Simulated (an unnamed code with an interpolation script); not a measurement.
# What G₀W₀ does to the density of states of Cs₂LiYCl₆

Cs₂LiYCl₆, cubic, space group Fm3̄m (No. 225); a = 10.486 Å. LDA levels and G₀W₀ quasiparticle levels, both computed with an electronic-structure code and interpolated to a dense mesh through Wannier functions; each level is drawn as a Gaussian (σ = 0.21 eV), and only the bands next to the gap are shown, the empty ones as far up as the interpolation can be trusted.

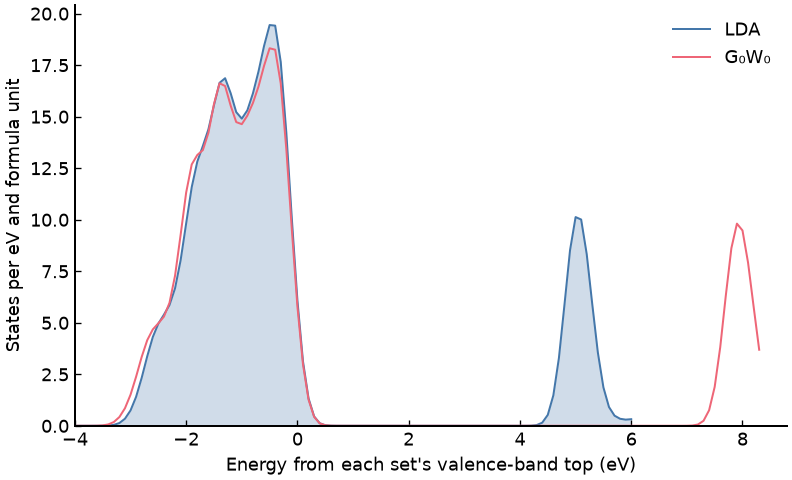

The quasiparticle correction widens the gap from 4.75 to 7.59 eV. The filled bands in the plot are 3.00 eV wide in LDA and 3.15 eV in G₀W₀. With larger bases and denser meshes the G₀W₀ gap would still shift a little. It also depends on the LDA levels that it starts from.

Wall times in the study that this comes from, which may hold more runs than are used here (LDA, Cs2LiYCl6, 10 atoms, k-mesh 2×2×2, cutoff 420 eV), all on 1 × NVIDIA H100 80GB HBM3 (shared by up to 6 runs) with 2 threads of AMD EPYC 7R13 (Zen 3), shared host:

| run | empty bands | screening cutoff | frequencies | wall time |
| --- | --- | --- | --- | --- |
| SCF and Wannier overlaps | – | – | – | 18 s |
| G0W0 | 755 | 110 eV | contour deformation | 23 s |
